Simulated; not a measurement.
# BNH (doublet): from Hartree-Fock to the top rungs, cc-pVDZ, part 2 of 2

Gaussian basis; cc-pVDZ, core rule «outside noble gas», up to 2 orbitals frozen.

## (10) CCSDTQ on UHF

Contents of in.yaml:

```yaml
crystal:
  periodic: [false, false, false]
  atoms:
    - {symbol: B, position_ang: [0.000000, 0.000000, 1.153245]}
    - {symbol: N, position_ang: [0.000000, 0.000000, -0.080303]}
    - {symbol: H, position_ang: [0.000000, 0.000000, -1.072942]}
basis:
  gaussian: {orbitals: cc-pVDZ}
magnetization: {spin_polarized: true, initial_magnetization: 1}
correlation: {method: ccsdtq, electrons: outside_noble_gas}
```

On the command line:

```bash
> dft run in.yaml --threads 2 --pin off --events-out ev --progress --plain --max-ram 24576MiB --backend cuda --devices 0, --max-vram 18GiB
```

The program printed:

```text
Functional definition: HF
  name "HF"
  cite "Fock, Z. Phys. 61, 126 (1930) doi:10.1007/BF01340294"
  parent pbe
  exchange = exact_x
  correlation = 0
575 factors; integrals over basis functions are off by at most 1.9e-7 eV
mean field evaluation 1: about -2163.9285 eV, gradient 2.5e1 eV
mean field evaluation 2: about -2163.9291 eV, gradient 2.5e1 eV
mean field evaluation 4: about -2167.3542 eV, gradient 2.8e0 eV
mean field evaluation 8: about -2167.5586 eV, gradient 3.2e-1 eV
mean field evaluation 16: about -2165.7824 eV, gradient 1.9e1 eV
mean field evaluation 32: about -2165.3109 eV, gradient 2.8e-6 eV
mean field evaluation 64: about -2165.3109 eV, gradient 2.7e-2 eV
mean field evaluation 96: about -2167.4184 eV, gradient 1.3e0 eV
mean field -2167.56512749 eV, -79.6565492068 hartree, gradient 2.7e-6 eV, S^2 0.845735; 5 other end points of the search recorded, 0 dependent functions left out
determinant -2167.56512749 eV, -79.6565492068 hartree, with singles and doubles -2173.89588620 eV, -79.8892002983 hartree
determinant -2165.31089320 eV, -79.5737076245 hartree, with singles and doubles -2171.17947977 eV, -79.7893742032 hartree
2 core orbitals not correlated: weight in the atoms' cores, before any rotation towards them, 1.000 or more for the frozen orbitals, at most 0.000 for the correlated occupied ones
reference -2167.56512749 eV, -79.6565492068 hartree; 5, 4 occupied and 26, 27 virtual orbitals, 575 factors
second order -5.92897776 eV of doubles, -0.00000000 eV of singles
cycle   1  -6.00646776 eV  change   -7.7e-2 eV  update   8.6e-2
cycle   2  -6.34304948 eV  change   -3.4e-1 eV  update   4.7e-2
cycle   3  -6.60665456 eV  change   -2.6e-1 eV  update   2.9e-2
cycle   4  -6.59759407 eV  change    9.1e-3 eV  update   1.4e-2
cycle   5  -6.61182170 eV  change   -1.4e-2 eV  update   9.5e-3
cycle   6  -6.61654702 eV  change   -4.7e-3 eV  update   4.1e-3
cycle   7  -6.61813199 eV  change   -1.6e-3 eV  update   2.7e-3
cycle   8  -6.61848121 eV  change   -3.5e-4 eV  update   1.3e-3
cycle   9  -6.61943207 eV  change   -9.5e-4 eV  update   6.4e-4
cycle  10  -6.61987405 eV  change   -4.4e-4 eV  update   2.7e-4
cycle  11  -6.62006335 eV  change   -1.9e-4 eV  update   1.1e-4
cycle  12  -6.62004970 eV  change    1.4e-5 eV  update   4.6e-5
cycle  13  -6.62012458 eV  change   -7.5e-5 eV  update   1.8e-5
cycle  14  -6.62014412 eV  change   -2.0e-5 eV  update   8.2e-6
cycle  15  -6.62014876 eV  change   -4.6e-6 eV  update   4.5e-6
cycle  16  -6.62015334 eV  change   -4.6e-6 eV  update   2.3e-6
cycle  17  -6.62015303 eV  change    3.1e-7 eV  update   1.2e-6
cycle  18  -6.62015318 eV  change   -1.5e-7 eV  update   6.3e-7
Total energy: -2174.18528067 eV, -79.8998353487 hartree
```

Run time: 32 s. Hardware: 1 × H100 (card shared with other runs) with 2 threads of AMD EPYC 7R13, shared host; peak host memory 0.85 GiB.

From the report: ⟨S²⟩ of the determinant 0.846 (pure doublet: 0.75); correlation -6.6202 eV; T1 0.032; largest double amplitude 0.08.

## (11) CASSCF and MRCISD+Q, 9 electrons in 9 orbitals

Contents of in.yaml:

```yaml
crystal:
  periodic: [false, false, false]
  atoms:
    - {symbol: B, position_ang: [0.000000, 0.000000, 1.153245]}
    - {symbol: N, position_ang: [0.000000, 0.000000, -0.080303]}
    - {symbol: H, position_ang: [0.000000, 0.000000, -1.072942]}
basis:
  gaussian: {orbitals: cc-pVDZ}
magnetization: {spin_polarized: false, initial_magnetization: 1}
correlation: {method: fic_mrcisd_q, electrons: outside_noble_gas, active_space: {window: {electrons: 9, orbitals: 9}, shells: [{species: B, l: s, shell: 2}, {species: B, l: p, shell: 2}, {species: H, l: s, shell: 1}, {species: "N", l: s, shell: 2}, {species: "N", l: p, shell: 2}]}}
```

On the command line:

```bash
> dft run in.yaml --threads 1 --pin off --events-out ev --progress --plain --max-ram 4096MiB --backend cpu
```

The program printed:

```text
Functional definition: HF
  name "HF"
  cite "Fock, Z. Phys. 61, 126 (1930) doi:10.1007/BF01340294"
  parent pbe
  exchange = exact_x
  correlation = 0
575 factors; integrals over basis functions are off by at most 1.9e-7 eV
mean field evaluation 1: about -2163.9854 eV, gradient 3.4e1 eV
mean field evaluation 2: about -2163.9859 eV, gradient 3.4e1 eV
mean field evaluation 4: about -2167.3807 eV, gradient 2.6e0 eV
mean field evaluation 8: about -2167.4283 eV, gradient 1.1e-4 eV
mean field evaluation 16: about -2165.2132 eV, gradient 1.8e-4 eV
mean field -2167.42828808 eV, -79.6515204514 hartree, gradient 1.9e-6 eV, S^2 0.750000; 4 other end points of the search recorded, 0 dependent functions left out
reference -2167.42828808 eV, -79.6515204514 hartree; 7, 6 occupied and 26, 27 virtual orbitals, 575 factors
state -2170.99506389 eV, -79.7825970448 hartree
contracted CI cycle   1: correlation 0.00000000 eV, 0.0000000000 hartree, residual 1.69e1 eV
contracted CI cycle   2: correlation -2.93446819 eV, -0.1078397168 hartree, residual 3.05e0 eV
contracted CI cycle   3: correlation -3.03194350 eV, -0.1114218686 hartree, residual 6.55e-1 eV
contracted CI cycle   4: correlation -3.03673281 eV, -0.1115978724 hartree, residual 1.71e-1 eV
contracted CI cycle   5: correlation -3.03703425 eV, -0.1116089501 hartree, residual 4.12e-2 eV
contracted CI cycle   6: correlation -3.03705211 eV, -0.1116096065 hartree, residual 1.06e-2 eV
contracted CI cycle   7: correlation -3.03705332 eV, -0.1116096511 hartree, residual 3.04e-3 eV
contracted CI cycle   8: correlation -3.03705342 eV, -0.1116096545 hartree, residual 7.80e-4 eV
state -2170.99506389 eV, -79.7825970448 hartree; corrected -2174.15304096 eV, -79.8986505613 hartree
Total energy: -2174.15304096 eV, -79.8986505613 hartree
Checks for a lower state left out: starts, orbital_swaps
```

It took 4.3 s on 1 thread of AMD EPYC 7R13, shared host; peak memory 0.37 GiB.

From the report: 4,076 determinants; active occupations 1.98, 1.98, 1.95, 1.95, 1.00, 0.05, 0.05, 0.02, 0.02.

## (12) CASSCF and NEVPT4(SD), 9 electrons in 9 orbitals

Contents of in.yaml:

```yaml
crystal:
  periodic: [false, false, false]
  atoms:
    - {symbol: B, position_ang: [0.000000, 0.000000, 1.153245]}
    - {symbol: N, position_ang: [0.000000, 0.000000, -0.080303]}
    - {symbol: H, position_ang: [0.000000, 0.000000, -1.072942]}
basis:
  gaussian: {orbitals: cc-pVDZ}
magnetization: {spin_polarized: false, initial_magnetization: 1}
correlation: {method: fic_nevpt4_sd, electrons: outside_noble_gas, active_space: {window: {electrons: 9, orbitals: 9}, shells: [{species: B, l: s, shell: 2}, {species: B, l: p, shell: 2}, {species: H, l: s, shell: 1}, {species: "N", l: s, shell: 2}, {species: "N", l: p, shell: 2}]}}
```

Launched as before.

The program printed:

```text
Functional definition: HF
  name "HF"
  cite "Fock, Z. Phys. 61, 126 (1930) doi:10.1007/BF01340294"
  parent pbe
  exchange = exact_x
  correlation = 0
575 factors; integrals over basis functions are off by at most 1.9e-7 eV
mean field evaluation 1: about -2163.9854 eV, gradient 3.4e1 eV
mean field evaluation 2: about -2163.9859 eV, gradient 3.4e1 eV
mean field evaluation 4: about -2167.3807 eV, gradient 2.6e0 eV
mean field evaluation 8: about -2167.4283 eV, gradient 1.1e-4 eV
mean field evaluation 16: about -2165.2132 eV, gradient 1.8e-4 eV
mean field -2167.42828808 eV, -79.6515204514 hartree, gradient 1.9e-6 eV, S^2 0.750000; 4 other end points of the search recorded, 0 dependent functions left out
reference -2167.42828808 eV, -79.6515204514 hartree; 7, 6 occupied and 26, 27 virtual orbitals, 575 factors
state -2170.99506389 eV, -79.7825970448 hartree
state -2170.99506389 eV, -79.7825970448 hartree; corrected -2174.09058528 eV, -79.8963553574 hartree
Total energy: -2174.09058528 eV, -79.8963553574 hartree
Checks for a lower state left out: starts, orbital_swaps
```

Run time: 4 s. Hardware: 1 thread of AMD EPYC 7R13, shared host; peak memory 0.37 GiB.

From the report: 4,076 determinants; active occupations 1.98, 1.98, 1.95, 1.95, 1.00, 0.05, 0.05, 0.02, 0.02.

## (13) CASSCF and NEVPT2, 9 electrons in 9 orbitals

Contents of in.yaml:

```yaml
crystal:
  periodic: [false, false, false]
  atoms:
    - {symbol: B, position_ang: [0.000000, 0.000000, 1.153245]}
    - {symbol: N, position_ang: [0.000000, 0.000000, -0.080303]}
    - {symbol: H, position_ang: [0.000000, 0.000000, -1.072942]}
basis:
  gaussian: {orbitals: cc-pVDZ}
magnetization: {spin_polarized: false, initial_magnetization: 1}
correlation: {method: sc_nevpt2, electrons: outside_noble_gas, active_space: {window: {electrons: 9, orbitals: 9}, shells: [{species: B, l: s, shell: 2}, {species: B, l: p, shell: 2}, {species: H, l: s, shell: 1}, {species: "N", l: s, shell: 2}, {species: "N", l: p, shell: 2}]}}
```

Same command.

The program printed:

```text
Functional definition: HF
  name "HF"
  cite "Fock, Z. Phys. 61, 126 (1930) doi:10.1007/BF01340294"
  parent pbe
  exchange = exact_x
  correlation = 0
575 factors; integrals over basis functions are off by at most 1.9e-7 eV
mean field evaluation 1: about -2163.9854 eV, gradient 3.4e1 eV
mean field evaluation 2: about -2163.9859 eV, gradient 3.4e1 eV
mean field evaluation 4: about -2167.3807 eV, gradient 2.6e0 eV
mean field evaluation 8: about -2167.4283 eV, gradient 1.1e-4 eV
mean field evaluation 16: about -2165.2132 eV, gradient 1.8e-4 eV
mean field -2167.42828808 eV, -79.6515204514 hartree, gradient 1.9e-6 eV, S^2 0.750000; 4 other end points of the search recorded, 0 dependent functions left out
reference -2167.42828808 eV, -79.6515204514 hartree; 7, 6 occupied and 26, 27 virtual orbitals, 575 factors
state -2170.99506389 eV, -79.7825970448 hartree
state -2170.99506389 eV, -79.7825970448 hartree; corrected -2173.46060462 eV, -79.8732039953 hartree
Total energy: -2173.46060462 eV, -79.8732039953 hartree
Checks for a lower state left out: starts, orbital_swaps
```

Run time: 2.5 s. Hardware: 1 thread of AMD EPYC 7R13, shared host.

From the report: 4,076 determinants; active occupations 1.98, 1.98, 1.95, 1.95, 1.00, 0.05, 0.05, 0.02, 0.02.

## (14) How many determinants matter

Natural occupations of the CASSCF valence state about the gap (report; correlated orbitals 1 to 9): 1.984, 1.978, 1.950, 1.950, 1.001, 0.050, 0.050, 0.021, 0.016. The count of effectively unpaired electrons, Σ n²(2 − n)², is 1.04; a single determinant of this spin has 1.

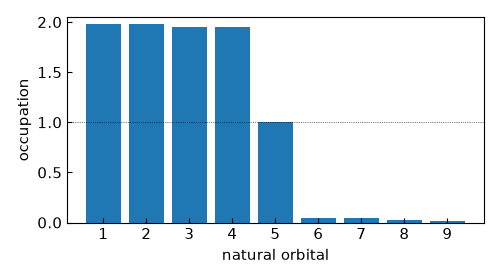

Natural occupations of the CASSCF valence state.

## (15) The ladder

The yardstick is UCCSDTQ, where the cluster series has nearly closed. Rows without a time come out of other runs: HF, MP2 and CCSD of CCSD(T), CCSDT of CCSDT(Q), CASSCF and MRCISD of the multireference runs.

Differences are taken before rounding.

```
            method  energy from the lowest RHF (meV)  from UCCSDTQ (meV)        time
               RHF                               0.0             +6757.0            
               UHF                            -136.8             +6620.2            
              RMP2                           -6120.4              +636.7            
              UMP2                           -6065.8              +691.2            
              CISD                           -6072.5              +684.5       1.3 s
             RCCSD                           -6468.3              +288.7            
             UCCSD                           -6469.2              +287.8            
          RCCSD(T)                           -6718.5               +38.5       1.1 s
          UCCSD(T)                           -6710.9               +46.1       1.2 s
           BCCD(T)                           -6715.2               +41.8       1.4 s
            RCCSDT                           -6737.8               +19.2            
            UCCSDT                           -6737.2               +19.8            
         RCCSDT(Q)                           -6758.7                -1.7         8 s
         UCCSDT(Q)                           -6762.0                -5.0         8 s
           RCCSDTQ                           -6757.1                 0.0  30 s (GPU)
           UCCSDTQ                           -6757.0                   0  32 s (GPU)
    CASSCF valence                           -3566.8             +3190.2            
    NEVPT2 valence                           -6032.3              +724.7       2.5 s
NEVPT4(SD) valence                           -6662.3               +94.7         4 s
    MRCISD valence                           -6603.9              +153.2            
  MRCISD+Q valence                           -6724.8               +32.2       4.3 s
```

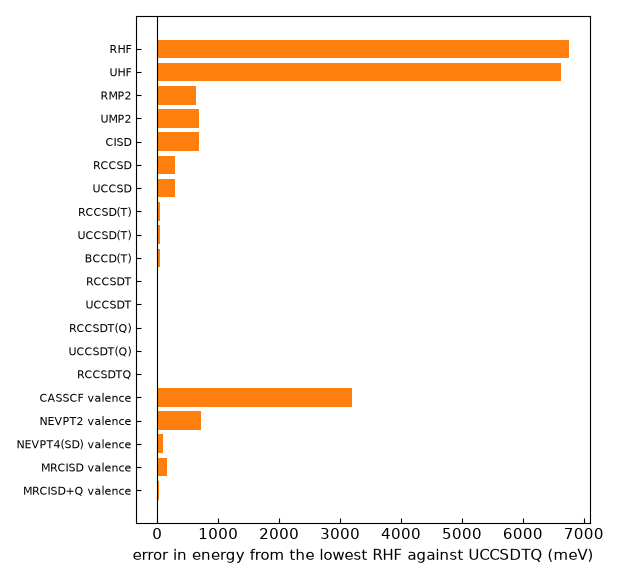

Error of each method against UCCSDTQ.

Some runs used a GPU and others CPU threads alone; cost is compared among the CPU runs only.

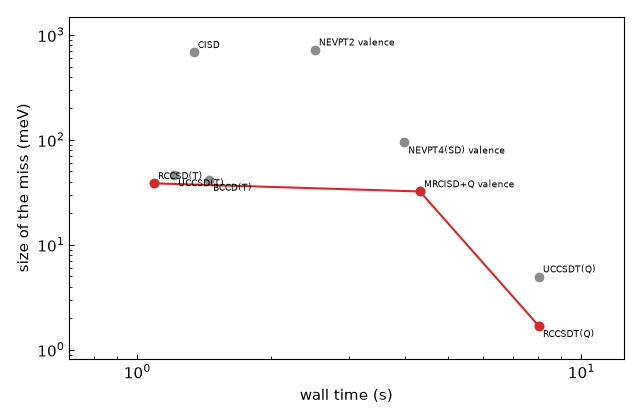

Miss against cost. Red marks the levels that no quicker level drawn beats. Times are from a shared host.

With the free atoms at the same levels and basis (separate runs), the atomisation energy is 9.037 eV at UCCSDTQ, 9.016 eV at RCCSD(T), 9.006 eV at UCCSD(T), 6.456 eV at RHF.

## (16) Summary of results

The summary covers parts 1 to 2.

```
                         quantity                                                                               value
     UCCSDTQ below the RHF energy                                                                          -6.7570 eV
                RMP2 from UCCSDTQ                                                                          +636.7 meV
                UMP2 from UCCSDTQ                                                                          +691.2 meV
               RCCSD from UCCSDTQ                                                                          +288.7 meV
            RCCSD(T) from UCCSDTQ                                                                           +38.5 meV
            UCCSD(T) from UCCSDTQ                                                                           +46.1 meV
           RCCSDT(Q) from UCCSDTQ                                                                            -1.7 meV
           UCCSDT(Q) from UCCSDTQ                                                                            -5.0 meV
      NEVPT2 valence from UCCSDTQ                                                                          +724.7 meV
  NEVPT4(SD) valence from UCCSDTQ                                                                           +94.7 meV
    MRCISD+Q valence from UCCSDTQ                                                                           +32.2 meV
levels within 1 kcal/mol (43 meV)  RCCSD(T), BCCD(T), RCCSDT, UCCSDT, RCCSDT(Q), UCCSDT(Q), RCCSDTQ, MRCISD+Q valence
                    T1 diagnostic                                                                               0.028
   effectively unpaired electrons                                                                                1.04
```

**Reading.** RCCSD(T) lands +38.5 meV from the yardstick (0.6 % of the correlation energy). One determinant dominates. Of the multireference levels listed MRCISD+Q valence comes nearest in total energy (+32.2 meV), which doesn't show that its space is the better one. These misses are within one basis, not against nature; the frozen cores of restricted and unrestricted runs differ, which can shift their rows.

For cost: RCCSDT(Q) gets within 1.7 meV in 8 s; the quickest level in the cost chart, RCCSD(T), takes 1.1 s and misses by 38.5 meV.
